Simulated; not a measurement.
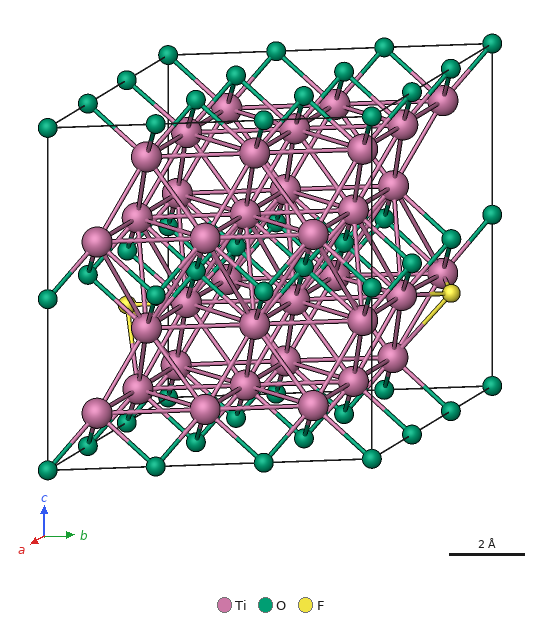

The input geometry (ball-and-stick view of the cell of the calculation, seen slightly off an axis). An atom can appear more than once, as a periodic image.

**Ti36O18F: geometry relaxation (part 1 of 3)**

- system: Ti36O18F (defect cell, 55 atoms in the cell)
- method: DFT PBE, scalar-relativistic, plane waves, PAW, spin-polarised

The structure derives from an entry of the Crystallography Open Database.

The program's output
```
settings of this run that can trade accuracy for cost: output.eigenvalues: false. Do not mix this run's numbers with those of runs without the same settings; the input reference describes each key
Engine: dft, aarch64-unknown-linux-gnu
Pseudopotentials: kind: paw
Pseudopotential: Ti, paw, valence charge 12, recommended cutoff 420 eV (normal), Ti.paw
Pseudopotential: O, paw, valence charge 6, recommended cutoff 420 eV (normal), O.paw
Pseudopotential: F, paw, valence charge 7, recommended cutoff 420 eV (normal), F.paw
Functional definition: PBE
  parameter kappa = 0.804
  parameter beta = 0.06672455060314922
  exchange = pbe_x(kappa = kappa, mu = beta*pi^2/3)
  correlation = pbe_c(beta = beta)
Crystal: 55 atoms, lattice volume = 626.164 Å³
Basis set: ecut = 420 eV, 12253 PW (Γ), exchange–correlation on 120×120×128 points (8 copies of the dense FFT grid, shifted against one another)
Bands: 330, of which v1, the nominal top of the filled ones, is band 274 counted from 1 (273 counted from 0)
Symmetry: 1 space group operations
Space group: P1 (ITA 1), of the structure as read, at distance tolerance 8.6e-5 Å
Magnetic group: BNS 1.1 (UNI 1), of the structure as read, at distance tolerance 8.6e-5 Å
k-points: 5 of 9 (time reversal used)
Non-local potential: Ti, projectors of the file, l = 0: 3, l = 1: 2, l = 2: 3, l = 3: 1
Non-local potential: O, projectors of the file, l = 0: 2, l = 1: 2, l = 2: 1
Non-local potential: F, projectors of the file, l = 0: 2, l = 1: 2, l = 2: 1
PAW form: soft (Blöchl's): semilocal exchange-correlation on the pseudo side does not see the compensation charge
PAW one-centre angular grid: Ti, 590 points (default); XC on 64 Gauss nodes
PAW one-centre angular grid: O, 110 points (default); XC on 64 Gauss nodes
PAW one-centre angular grid: F, 110 points (default); XC on 64 Gauss nodes
Initial density: superposition of atomic densities (chi_scale 0.1, normalization cell, long waves kept (reshape's long-wave potential 0.70 eV rms))
Starting moments: Σ|m| = 2.5 μB on 5 of 55 sites
Initial wavefunctions: pseudopotential atomic-orbital guess
Functional: x = pbe(κ = 0.804, μ = 0.2195149727645171), c = pbe(β = 0.06672455060314922)
SCF iter   1: F=—  HF=-101161.621382 eV  |F-HF|=—  |Δ(HF+E_count)|=         —  Δρ=1.29e-1 (↑1.29e-1 ↓1.19e-1)  dr2=1.07e3  dr2_m=6.18e-1  M=0.401 μB ∫|m|=0.910 μB  β_m=0.30  ethr=3.10e-3  ⟨swp⟩=5.4  Hψ=13463  notcnv=0
Mixer restart at iter 1: flushing history
preconditioner: auto → Kerker (q_TF=auto, 2.668 Å⁻¹)  [metal: Δε(μ)=0.017 eV  Ē_g=6.366 eV  σ=0.050 eV  W_gap=0.19  n_scr=212 (ndim 8)  ℏωp=23.9 eV  f_vac=0.000  D(μ)=32.06/eV (n_scr^D=302)]
spin=Collinear: Kerker preconditioning applied to the charge; magnetization (m = ρ↑ − ρ↓) channel mixes plain (no charge-response kernel on spin).
SCF iter   2: F=—  HF=-101093.087155 eV  |F-HF|=—  |Δ(HF+E_count)|=    6.85e1  Δρ=4.67e-2 (↑4.67e-2 ↓3.94e-2)  dr2=2.33e2  dr2_m=3.20e-1  M=0.528 μB ∫|m|=0.718 μB  β_m=0.36  ethr=3.10e-3  ⟨swp⟩=5.2  Hψ=7006  notcnv=0  defer=464
SCF iter   3: F=—  HF=-101064.720116 eV  |F-HF|=—  |Δ(HF+E_count)|=    2.84e1  Δρ=2.81e-2 (↑2.81e-2 ↓2.80e-2)  dr2=9.61e1  dr2_m=1.22e-1  M=0.086 μB ∫|m|=0.564 μB  β_m=0.50  ethr=3.10e-3  ⟨swp⟩=7.2  Hψ=8400  notcnv=0  defer=471
SCF iter   4: F=—  HF=-101053.577007 eV  |F-HF|=—  |Δ(HF+E_count)|=    1.11e1  Δρ=1.70e-2 (↑1.64e-2 ↓1.70e-2)  dr2=1.60e1  dr2_m=8.70e-3  M=0.030 μB ∫|m|=0.209 μB  β_m=0.53  ethr=3.10e-3  ⟨swp⟩=7.4  Hψ=9297  notcnv=0  defer=462
SCF iter   5: F=—  HF=-101051.152977 eV  |F-HF|=—  |Δ(HF+E_count)|=    2.42e0  Δρ=1.07e-2 (↑1.06e-2 ↓1.07e-2)  dr2=5.05e0  dr2_m=3.11e-3  M=-0.008 μB ∫|m|=0.080 μB  β_m=0.51  ethr=2.92e-3  ⟨swp⟩=4.9  Hψ=5316  notcnv=0  defer=486
SCF iter   6: F=—  HF=-101050.597549 eV  |F-HF|=—  |Δ(HF+E_count)|=   5.55e-1  Δρ=4.91e-3 (↑4.88e-3 ↓4.91e-3)  dr2=1.08e0  dr2_m=1.59e-3  M=-0.024 μB ∫|m|=0.056 μB  β_m=0.57  ethr=9.22e-4  ⟨swp⟩=4.5  Hψ=4204  notcnv=0  defer=500
SCF iter   7: F=—  HF=-101050.516357 eV  |F-HF|=—  |Δ(HF+E_count)|=         —  Δρ=2.40e-3 (↑2.38e-3 ↓2.40e-3)  dr2=2.64e-1  dr2_m=2.80e-4  M=-0.007 μB ∫|m|=0.030 μB  β_m=0.57  ethr=1.97e-4  ⟨swp⟩=3.7  Hψ=4835  notcnv=0  defer=501
SCF iter   8: F=—  HF=-101050.502607 eV  |F-HF|=—  |Δ(HF+E_count)|=   1.37e-2  Δρ=1.26e-3 (↑1.22e-3 ↓1.26e-3)  dr2=5.49e-2  dr2_m=4.08e-5  M=-0.005 μB ∫|m|=0.019 μB  β_m=0.61  ethr=4.83e-5  ⟨swp⟩=2.7  Hψ=4135  notcnv=0  defer=500
SCF iter   9: F=—  HF=-101050.507260 eV  |F-HF|=—  |Δ(HF+E_count)|=   4.65e-3  Δρ=8.98e-4 (↑8.89e-4 ↓8.98e-4)  dr2=3.34e-2  dr2_m=1.30e-5  M=-0.004 μB ∫|m|=0.014 μB  β_m=0.60  ethr=1.00e-5  ⟨swp⟩=2.1  Hψ=4523  notcnv=0  defer=498
SCF iter  10: F=—  HF=-101050.507522 eV  |F-HF|=—  |Δ(HF+E_count)|=   2.62e-4  Δρ=3.41e-4 (↑3.34e-4 ↓3.41e-4)  dr2=4.38e-3  dr2_m=1.61e-6  M=-0.002 μB ∫|m|=0.008 μB  β_m=0.57  ethr=6.11e-6  ⟨swp⟩=2.0  Hψ=4433  notcnv=0  defer=498
SCF iter  11: F=—  HF=-101050.507268 eV  |F-HF|=—  |Δ(HF+E_count)|=   2.54e-4  Δρ=1.73e-4 (↑1.71e-4 ↓1.73e-4)  dr2=9.19e-4  dr2_m=9.26e-7  M=-0.002 μB ∫|m|=0.006 μB  β_m=0.59  ethr=8.02e-7  ⟨swp⟩=2.0  Hψ=3820  notcnv=0  defer=498
SCF iter  12: F=—  HF=-101050.507348 eV  |F-HF|=—  |Δ(HF+E_count)|=   7.99e-5  Δρ=6.74e-5 (↑6.51e-5 ↓6.74e-5)  dr2=1.17e-4  dr2_m=3.09e-7  M=-0.001 μB ∫|m|=0.004 μB  β_m=0.65  ethr=1.68e-7  ⟨swp⟩=2.0  Hψ=4394  notcnv=0  defer=498
SCF iter  13: F=—  HF=-101050.507394 eV  |F-HF|=—  |Δ(HF+E_count)|=   4.61e-5  Δρ=4.52e-5 (↑4.32e-5 ↓4.52e-5)  dr2=7.53e-5  dr2_m=9.70e-8  M=-0.001 μB ∫|m|=0.003 μB  β_m=0.56  ethr=2.13e-8  ⟨swp⟩=2.5  Hψ=5793  notcnv=0  defer=498
SCF iter  14: F=-101050.507381 eV  HF=-101050.507390 eV  |F-HF|=9.42e-6  |Δ(HF+E_count)|=   3.54e-6  Δρ=1.75e-5 (↑1.75e-5 ↓1.62e-5)  dr2=1.15e-5  dr2_m=5.33e-8  M=-0.001 μB ∫|m|=0.002 μB  ethr=1.14e-8  ⟨swp⟩=2.6  Hψ=8172  notcnv=0
WARN: the starting moments were not kept: the SCF closed with an absolute magnetisation of 2.1e-3 μB, where they sum to 2.5 μB in size (5 sites). That is at most 0.1 of that sum. Measured as dr2_m measures the in/out step, that magnetisation stands 1.5e-7 eV from none, at or under the dr2_threshold of 6.3e-5 eV: it is no larger than a step whose dr2_m would equal this threshold. The system may hold no moment; this SCF shows only that its start led to no more than that. To try another start: raise the starting moments (crystal.atoms[].spin, magnetization.per_species, magnetization.initial_magnetization, or on a non-collinear deck that types none of these the spinor_matrix: blocks that start its atoms; where the total moment is fixed, keep their sum and leave initial_magnetization as it is; typed ones take the place of any that the run laid by itself, positive ones on a crystal's lanthanoids without a Hubbard term where scf.initial_density.shell_occupations: [] is typed) or, if the notice of its spin-set hold's release reads "site moments contracting" or "site moments show no strong build", lengthen the hold (scf.mixing.spin_hold: { on: { confirm: 4 } }). Each may lead to a state that holds a moment. A second SCF, from the converged charge density, with the starting moments and any scf.initial_density.shell_occupations laid on it anew, would have followed, and was not run: the deck does not ask for one (magnetization.retry_lost_moments is false, the default). To let it run, set magnetization.retry_lost_moments: true and run the deck again, where that key's refused combinations let it; where memory then withholds it, that run's warning says so.
SCF 1 converged in 14 iterations: F = -101050.507381 eV  dr2 = 1.15e-5
  greatest PAW one-centre occupation: 0.999 electrons in one spin orbital (limit 2), on the Ti atom at site 28 (counted from 0), in its partial waves of l = 0
relax step   1: F+E_penalty+E_count = -101050.50738103 eV  Δ(F+E_penalty+E_count) = +0.000e0 eV  max|allowed force component| = 2.225e1 eV/Å  Δτ_max = 0.0000 Å  (14 SCF iters, dr2 threshold 6.25e-5 eV, accepted)
Initial density: handed on by an earlier stage of this run
Starting moments: Σ|m| = 2.5 μB on 5 of 55 sites; this step starts from the density that it was given
Initial wavefunctions: those handed on with the density
iter 1 solved again at ethr=1.45e-3 eV; its pass at ethr=3.10e-3 eV (dr2=7.93e0 eV) is discarded
SCF iter   1: F=—  HF=-101058.057843 eV  |F-HF|=—  |Δ(HF+E_count)|=         —  Δρ=1.15e-2 (↑1.15e-2 ↓9.38e-3)  dr2=7.96e0  dr2_m=6.75e-2  M=-0.003 μB ∫|m|=0.065 μB  β_m=0.30  ethr=1.45e-3  ⟨swp⟩=1.0  Hψ=16517  notcnv=0  defer=69
preconditioner: auto → Resta (q_TF=auto, 2.668 Å⁻¹)  ε∞=9.6  [insulator: Δε(μ)=0.175 eV  Ē_g=8.126 eV  σ=0.050 eV  W_gap=0.93  n_scr=212 (ndim 8)  ℏωp=23.8 eV  f_vac=0.000  D(μ)=6.57/eV (n_scr^D=22)  ε∞_Penn≈9.6]
spin=Collinear: Resta preconditioning applied to the charge; magnetization (m = ρ↑ − ρ↓) channel mixes plain (no charge-response kernel on spin).
SCF iter   2: F=—  HF=-101057.442721 eV  |F-HF|=—  |Δ(HF+E_count)|=   6.15e-1  Δρ=7.52e-3 (↑7.52e-3 ↓5.83e-3)  dr2=1.81e0  dr2_m=3.62e-2  M=-0.002 μB ∫|m|=0.060 μB  β_m=0.33  ethr=1.45e-3  ⟨swp⟩=2.0  Hψ=4224  notcnv=0  defer=466
SCF iter   3: F=—  HF=-101057.204285 eV  |F-HF|=—  |Δ(HF+E_count)|=   2.38e-1  Δρ=4.91e-3 (↑4.91e-3 ↓3.70e-3)  dr2=1.10e0  dr2_m=1.83e-2  M=-0.001 μB ∫|m|=0.036 μB  β_m=0.44  ethr=3.31e-4  ⟨swp⟩=2.8  Hψ=5032  notcnv=0  defer=466
SCF iter   4: F=—  HF=-101057.010419 eV  |F-HF|=—  |Δ(HF+E_count)|=   1.94e-1  Δρ=2.60e-3 (↑2.59e-3 ↓2.60e-3)  dr2=5.49e-1  dr2_m=4.69e-4  M=-0.000 μB ∫|m|=0.009 μB  β_m=0.41  ethr=2.01e-4  ⟨swp⟩=3.0  Hψ=4621  notcnv=0  defer=466
SCF iter   5: F=—  HF=-101057.012683 eV  |F-HF|=—  |Δ(HF+E_count)|=   2.26e-3  Δρ=1.34e-3 (↑1.32e-3 ↓1.34e-3)  dr2=5.85e-2  dr2_m=2.63e-5  M=-0.000 μB ∫|m|=0.005 μB  β_m=0.52  ethr=1.00e-4  ⟨swp⟩=2.0  Hψ=3878  notcnv=0  defer=476
SCF iter   6: F=—  HF=-101057.076460 eV  |F-HF|=—  |Δ(HF+E_count)|=   6.38e-2  Δρ=7.34e-4 (↑7.34e-4 ↓7.34e-4)  dr2=4.10e-2  dr2_m=3.40e-6  M=-0.000 μB ∫|m|=0.002 μB  β_m=0.60  ethr=1.07e-5  ⟨swp⟩=2.0  Hψ=5764  notcnv=0  defer=476
SCF iter   7: F=—  HF=-101057.081620 eV  |F-HF|=—  |Δ(HF+E_count)|=   5.16e-3  Δρ=6.35e-4 (↑6.35e-4 ↓6.35e-4)  dr2=2.79e-2  dr2_m=4.31e-7  M=-0.000 μB ∫|m|=0.001 μB  β_m=0.55  ethr=7.49e-6  ⟨swp⟩=2.0  Hψ=4015  notcnv=0  defer=476
SCF iter   8: F=—  HF=-101057.075509 eV  |F-HF|=—  |Δ(HF+E_count)|=   6.11e-3  Δρ=2.75e-4 (↑2.75e-4 ↓2.73e-4)  dr2=2.22e-3  dr2_m=9.34e-7  M=0.000 μB ∫|m|=0.001 μB  β_m=0.57  ethr=5.09e-6  ⟨swp⟩=2.0  Hψ=3938  notcnv=0  defer=476
SCF iter   9: F=—  HF=-101057.078104 eV  |F-HF|=—  |Δ(HF+E_count)|=   2.59e-3  Δρ=1.77e-4 (↑1.77e-4 ↓1.77e-4)  dr2=1.73e-3  dr2_m=2.74e-8  M=0.000 μB ∫|m|=0.001 μB  β_m=0.53  ethr=4.07e-7  ⟨swp⟩=2.0  Hψ=6038  notcnv=0  defer=476
SCF iter  10: F=—  HF=-101057.079067 eV  |F-HF|=—  |Δ(HF+E_count)|=   9.64e-4  Δρ=8.03e-5 (↑8.03e-5 ↓7.95e-5)  dr2=3.11e-4  dr2_m=4.81e-8  M=-0.000 μB ∫|m|=0.000 μB  β_m=0.60  ethr=3.17e-7  ⟨swp⟩=2.0  Hψ=3938  notcnv=0  defer=476
SCF iter  11: F=—  HF=-101057.079576 eV  |F-HF|=—  |Δ(HF+E_count)|=   5.09e-4  Δρ=4.50e-5 (↑4.50e-5 ↓4.34e-5)  dr2=9.50e-5  dr2_m=7.12e-8  M=-0.000 μB ∫|m|=0.000 μB  β_m=0.62  ethr=5.69e-8  ⟨swp⟩=2.0  Hψ=4416  notcnv=0  defer=476
SCF iter  12: F=-101057.079574 eV  HF=-101057.079645 eV  |F-HF|=7.09e-5  |Δ(HF+E_count)|=   6.88e-5  Δρ=3.37e-5 (↑3.37e-5 ↓3.29e-5)  dr2=7.67e-5  dr2_m=5.38e-8  M=-0.000 μB ∫|m|=0.000 μB  ethr=1.74e-8  ⟨swp⟩=1.6  Hψ=7954  notcnv=0
the starting moments were not kept: the SCF closed with an absolute magnetisation of 2.2e-4 μB, where they sum to 2.5 μB in size (5 sites). That is at most 0.1 of that sum. Measured as dr2_m measures the in/out step, that magnetisation stands 1.4e-9 eV from none, at or under the dr2_threshold of 1.0e-4 eV: it is no larger than a step whose dr2_m would equal this threshold.
SCF 2 converged in 12 iterations: F = -101057.079574 eV  dr2 = 7.67e-5
[... from here on the iterations of each SCF are left out, up to the last one ...]
relax step   2: F+E_penalty+E_count = -101057.07957391 eV  Δ(F+E_penalty+E_count) = -6.572e0 eV  max|allowed force component| = 1.146e1 eV/Å  Δτ_max = 0.1949 Å  (12 SCF iters, dr2 threshold 1.00e-4 eV, accepted)
preconditioner: auto → Resta (q_TF=auto, 2.668 Å⁻¹)  ε∞=9.5  [insulator: Δε(μ)=0.128 eV  Ē_g=8.142 eV  σ=0.050 eV  W_gap=0.91  n_scr=212 (ndim 8)  ℏωp=23.8 eV  f_vac=0.000  D(μ)=7.53/eV (n_scr^D=28)  ε∞_Penn≈9.5]
spin=Collinear: Resta preconditioning applied to the charge; magnetization (m = ρ↑ − ρ↓) channel mixes plain (no charge-response kernel on spin).
the starting moments were not kept: the SCF closed with an absolute magnetisation of 4.6e-4 μB, where they sum to 2.5 μB in size (5 sites). That is at most 0.1 of that sum. Measured as dr2_m measures the in/out step, that magnetisation stands 5.8e-9 eV from none, at or under the dr2_threshold of 1.0e-4 eV: it is no larger than a step whose dr2_m would equal this threshold.
SCF 3 converged in 10 iterations: F = -101059.438132 eV  dr2 = 1.79e-5
relax step   3: F+E_penalty+E_count = -101059.43813159 eV  Δ(F+E_penalty+E_count) = -2.359e0 eV  max|allowed force component| = 6.057e0 eV/Å  Δτ_max = 0.1948 Å  (10 SCF iters, dr2 threshold 1.00e-4 eV, accepted)
preconditioner: auto → Resta (q_TF=auto, 2.668 Å⁻¹)  ε∞=9.5  [insulator: Δε(μ)=0.089 eV  Ē_g=8.169 eV  σ=0.050 eV  W_gap=0.79  n_scr=212 (ndim 8)  ℏωp=23.8 eV  f_vac=0.000  D(μ)=10.99/eV (n_scr^D=58)  ε∞_Penn≈9.5]
spin=Collinear: Resta preconditioning applied to the charge; magnetization (m = ρ↑ − ρ↓) channel mixes plain (no charge-response kernel on spin).
the starting moments were not kept: the SCF closed with an absolute magnetisation of 1.9e-4 μB, where they sum to 2.5 μB in size (5 sites). That is at most 0.1 of that sum. Measured as dr2_m measures the in/out step, that magnetisation stands 1.9e-9 eV from none, at or under the dr2_threshold of 1.0e-4 eV: it is no larger than a step whose dr2_m would equal this threshold.
SCF 4 converged in 10 iterations: F = -101060.434412 eV  dr2 = 1.40e-5
relax step   4: F+E_penalty+E_count = -101060.43441156 eV  Δ(F+E_penalty+E_count) = -9.963e-1 eV  max|allowed force component| = 2.798e0 eV/Å  Δτ_max = 0.1998 Å  (10 SCF iters, dr2 threshold 1.00e-4 eV, accepted)
preconditioner: auto → Resta (q_TF=auto, 2.668 Å⁻¹)  ε∞=9.5  [insulator: Δε(μ)=0.065 eV  Ē_g=8.163 eV  σ=0.050 eV  W_gap=0.59  n_scr=212 (ndim 8)  ℏωp=23.8 eV  f_vac=0.000  D(μ)=10.35/eV (n_scr^D=58)  ε∞_Penn≈9.5]
spin=Collinear: Resta preconditioning applied to the charge; magnetization (m = ρ↑ − ρ↓) channel mixes plain (no charge-response kernel on spin).
preconditioner: auto → Kerker (q_TF=auto, 2.668 Å⁻¹)  [metal: Δε(μ)=0.063 eV  Ē_g=8.154 eV  σ=0.050 eV  W_gap=0.48  n_scr=212 (ndim 8)  ℏωp=23.8 eV  f_vac=0.000  D(μ)=7.33/eV (n_scr^D=28)]
spin=Collinear: Kerker preconditioning applied to the charge; magnetization (m = ρ↑ − ρ↓) channel mixes plain (no charge-response kernel on spin).
the starting moments were not kept: the SCF closed with an absolute magnetisation of 3.6e-4 μB, where they sum to 2.5 μB in size (5 sites). That is at most 0.1 of that sum. Measured as dr2_m measures the in/out step, that magnetisation stands 4.1e-9 eV from none, at or under the dr2_threshold of 1.0e-4 eV: it is no larger than a step whose dr2_m would equal this threshold.
SCF 5 converged in 10 iterations: F = -101060.809580 eV  dr2 = 3.47e-5
relax step   5: F+E_penalty+E_count = -101060.80958028 eV  Δ(F+E_penalty+E_count) = -3.752e-1 eV  max|allowed force component| = 6.160e-1 eV/Å  Δτ_max = 0.2000 Å  (10 SCF iters, dr2 threshold 1.00e-4 eV, accepted)
preconditioner: auto → Resta (q_TF=auto, 2.668 Å⁻¹)  ε∞=9.5  [insulator: Δε(μ)=0.069 eV  Ē_g=8.154 eV  σ=0.050 eV  W_gap=0.55  n_scr=212 (ndim 8)  ℏωp=23.8 eV  f_vac=0.000  D(μ)=8.68/eV (n_scr^D=52)  ε∞_Penn≈9.5]
spin=Collinear: Resta preconditioning applied to the charge; magnetization (m = ρ↑ − ρ↓) channel mixes plain (no charge-response kernel on spin).
preconditioner: auto → Kerker (q_TF=auto, 2.668 Å⁻¹)  [metal: Δε(μ)=0.064 eV  Ē_g=8.150 eV  σ=0.050 eV  W_gap=0.50  n_scr=212 (ndim 8)  ℏωp=23.8 eV  f_vac=0.000  D(μ)=7.89/eV (n_scr^D=28)]
spin=Collinear: Kerker preconditioning applied to the charge; magnetization (m = ρ↑ − ρ↓) channel mixes plain (no charge-response kernel on spin).
the starting moments were not kept: the SCF closed with an absolute magnetisation of 5.2e-5 μB, where they sum to 2.5 μB in size (5 sites). That is at most 0.1 of that sum. Measured as dr2_m measures the in/out step, that magnetisation stands 1.8e-10 eV from none, at or under the dr2_threshold of 2.4e-5 eV: it is no larger than a step whose dr2_m would equal this threshold.
SCF 6 converged in 12 iterations: F = -101060.830514 eV  dr2 = 5.32e-6
  greatest PAW one-centre occupation: 0.999 electrons in one spin orbital (limit 2), on the Ti atom at site 13 (counted from 0), in its partial waves of l = 0
relax step   6: F+E_penalty+E_count = -101060.83051363 eV  Δ(F+E_penalty+E_count) = -2.093e-2 eV  max|allowed force component| = 8.247e-3 eV/Å  Δτ_max = 0.0566 Å  (12 SCF iters, dr2 threshold 2.37e-5 eV, accepted)
iter 1 solved again at ethr=5.61e-10 eV; its pass at ethr=3.10e-3 eV (dr2=3.07e-6 eV) is discarded
SCF iter   1: F=—  HF=-101060.830518 eV  |F-HF|=—  |Δ(HF+E_count)|=         —  Δρ=6.73e-6 (↑6.73e-6 ↓6.30e-6)  dr2=3.07e-6  dr2_m=1.31e-8  M=0.000 μB ∫|m|=0.000 μB  β_m=0.65  ethr=5.61e-10  ⟨swp⟩=1.0  Hψ=7680  notcnv=0  defer=456
preconditioner: auto → Resta (q_TF=auto, 2.668 Å⁻¹)  ε∞=9.5  [insulator: Δε(μ)=0.065 eV  Ē_g=8.148 eV  σ=0.050 eV  W_gap=0.51  n_scr=212 (ndim 8)  ℏωp=23.8 eV  f_vac=0.000  D(μ)=8.16/eV (n_scr^D=28)  ε∞_Penn≈9.5]
spin=Collinear: Resta preconditioning applied to the charge; magnetization (m = ρ↑ − ρ↓) channel mixes plain (no charge-response kernel on spin).
SCF iter   2: F=—  HF=-101060.830519 eV  |F-HF|=—  |Δ(HF+E_count)|=   4.27e-7  Δρ=1.09e-5 (↑1.09e-5 ↓1.08e-5)  dr2=9.93e-6  dr2_m=2.25e-9  M=0.000 μB ∫|m|=0.000 μB  β_m=0.30  ethr=5.61e-10  ⟨swp⟩=2.0  Hψ=4006  notcnv=0  defer=456
SCF iter   3: F=—  HF=-101060.830518 eV  |F-HF|=—  |Δ(HF+E_count)|=   5.14e-7  Δρ=2.93e-6 (↑2.93e-6 ↓2.65e-6)  dr2=3.04e-7  dr2_m=4.17e-9  M=0.000 μB ∫|m|=0.000 μB  β_m=0.49  ethr=5.61e-10  ⟨swp⟩=2.0  Hψ=3820  notcnv=0  defer=456
SCF iter   4: F=—  HF=-101060.830518 eV  |F-HF|=—  |Δ(HF+E_count)|=   2.22e-8  Δρ=2.36e-6 (↑2.36e-6 ↓2.35e-6)  dr2=4.00e-7  dr2_m=1.57e-10  M=0.000 μB ∫|m|=0.000 μB  β_m=0.49  ethr=5.56e-11  ⟨swp⟩=2.0  Hψ=4602  notcnv=0  defer=456
SCF iter   5: F=—  HF=-101060.830518 eV  |F-HF|=—  |Δ(HF+E_count)|=   4.46e-8  Δρ=6.36e-7 (↑6.36e-7 ↓5.79e-7)  dr2=1.07e-8  dr2_m=1.01e-10  M=0.000 μB ∫|m|=0.000 μB  β_m=0.58  ethr=5.56e-11  ⟨swp⟩=2.0  Hψ=4345  notcnv=0  defer=456
SCF iter   6: F=—  HF=-101060.830518 eV  |F-HF|=—  |Δ(HF+E_count)|=   3.30e-8  Δρ=1.52e-6 (↑1.52e-6 ↓1.51e-6)  dr2=1.70e-7  dr2_m=2.56e-11  M=0.000 μB ∫|m|=0.000 μB  β_m=0.58  ethr=1.96e-12  ⟨swp⟩=2.0  Hψ=4408  notcnv=0  defer=456
SCF iter   7: F=-101060.830518 eV  HF=-101060.830518 eV  |F-HF|=7.44e-8  |Δ(HF+E_count)|=   6.36e-9  Δρ=9.35e-7 (↑9.35e-7 ↓9.34e-7)  dr2=7.77e-8  dr2_m=1.64e-12  M=0.000 μB ∫|m|=0.000 μB  ethr=1.96e-12  ⟨swp⟩=1.0  Hψ=7455  notcnv=0
the starting moments were not kept: the SCF closed with an absolute magnetisation of 3.6e-6 μB, where they sum to 2.5 μB in size (5 sites). That is at most 0.1 of that sum. Measured as dr2_m measures the in/out step, that magnetisation stands 2.3e-13 eV from none, at or under the dr2_threshold of 1.0e-7 eV: it is no larger than a step whose dr2_m would equal this threshold.
SCF 7 converged in 7 iterations: F = -101060.830518 eV  dr2 = 7.77e-8
relax step   7: F+E_penalty+E_count = -101060.83051812 eV  Δ(F+E_penalty+E_count) = -4.493e-6 eV  max|allowed force component| = 6.731e-3 eV/Å  Δτ_max = 0.0000 Å  (7 SCF iters, accepted)
```

The run behind this (55 atoms in its input) took 10 min (wall time) on 8 threads of Arm Neoverse V2, with a peak memory of 7.3 GiB. The command was `dft run input.yaml --threads 8 --pin off --max-ram 16384MiB --backend cpu --events-out ev --progress --plain --runs-dir out`. The host was shared, so the time is rough. The program was a development build.
